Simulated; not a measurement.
# Mo₂O₄: single-point calculation

The run: single-point calculation of Mo₂O₄, multiplicity 3. Method and program: UKS r2SCAN-D4/def2-TZVPD.

The geometry comes from this level: r2SCAN-D4/def2-SVPD.

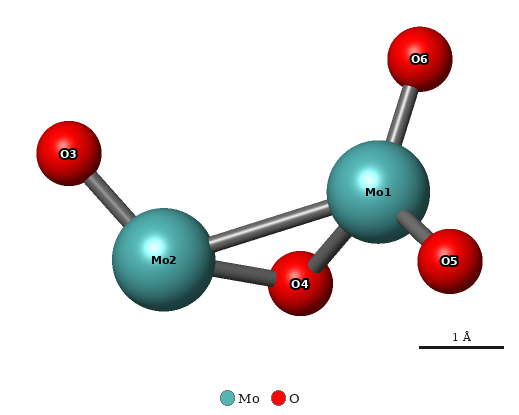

*The structure (ball-and-stick view, seen at a tilt; atoms are numbered from 1 in the order of the input). Sticks mark near contacts.*

Bond lengths as drawn: Mo–Mo 2.75 Å and Mo–O 1.71 to 2.00 Å.

### The input
```yaml
crystal:
  periodic: [false, false, false]
  atoms:
    - {symbol: Mo, position_ang: [0.162757, -1.000867, 0.161135]}
    - {symbol: Mo, position_ang: [-0.794327, 1.568899, -0.084710]}
    - {symbol: O, position_ang: [0.392549, 2.786241, 0.105114]}
    - {symbol: O, position_ang: [-0.873242, 0.058597, -1.181815]}
    - {symbol: O, position_ang: [-0.710595, -2.087180, 1.183006]}
    - {symbol: O, position_ang: [1.822858, -1.325691, -0.182720]}
basis:
  gaussian: {orbitals: def2-TZVPD, initial_orbitals: start.molden}
magnetization: {spin_polarized: true, initial_magnetization: 2}
hamiltonian: {xc: r2scan, dispersion: d4}
scf: {omitted_lower_state_checks: [starts]}
output: {orbitals: {seedname: orbitals}}
```

Run on 4 threads of Arm Neoverse V2, 23 GiB of memory available, shared host.

Command:
```bash
dft run in.yaml --threads 4 --pin off --events-out ev --progress --plain --max-ram 4787MiB
```

### The program's output
```
Functional definition: r2SCAN
  name "r2SCAN"
  cite "Furness, Kaplan, Ning, Perdew & Sun, J. Phys. Chem. Lett. 11, 8208 (2020) doi:10.1021/acs.jpclett.0c02405"
  cite "Furness, Kaplan, Ning, Perdew & Sun, J. Phys. Chem. Lett. 11, 9248 (2020) doi:10.1021/acs.jpclett.0c03077"
  parent r2scan
  parameter k0 = 0.174
  parameter k1 = 0.065
  parameter a1 = 4.9479
  exchange = r2scan_x(k0 = k0, k1 = k1, a1 = a1)
  correlation = r2scan_c
these checks for a lower state are left out or cut short: starts
1352 factors; their error is unknown
mean field evaluation 1: about -11905.6620 eV, gradient 4.6e0 eV
mean field evaluation 2: about -11905.7779 eV, gradient 2.2e-1 eV
mean field evaluation 4: about -11905.7681 eV, gradient 5.4e-2 eV
mean field evaluation 8: about -11905.7681 eV, gradient 1.9e-5 eV
mean field -11905.76811674 eV, -437.5289082705 hartree, gradient 1.1e-5 eV, S^2 2.184657; 0 other end points of the search recorded, 0 dependent functions left out
reference -11905.76815715 eV, -437.5289097556 hartree; 31, 29 occupied and 209, 211 virtual orbitals, 1352 factors
Total energy: -11905.82034517 eV, -437.5308276302 hartree
Checks for a lower state left out: starts
```

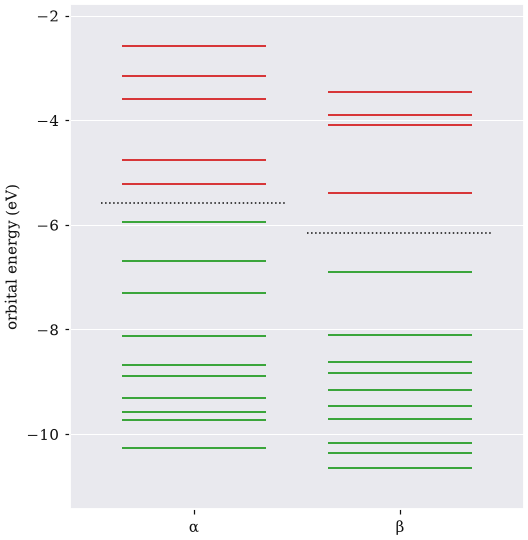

*Orbital energies near the frontier for α and β spins; the dotted line parts filled from empty levels, and levels within 0.02 eV of each other stand side by side.*

α: highest filled −5.94 eV, lowest empty −5.22 eV, 0.72 eV apart; β: highest filled −6.90 eV, lowest empty −5.39 eV, 1.51 eV apart.

### Results in brief

```tsv
quantity	value
outcome	converged
total energy	−11905.8203 eV
mean-field energy	−11905.7682 eV
dispersion energy	−0.0522 eV
⟨S²⟩	2.185
SCF solution under orbital rotations	stable
HOMO (either spin)	−5.94 eV
LUMO (either spin)	−5.39 eV
wall time	18 s (CPU time 66 s)
peak memory	0.52 GiB
```
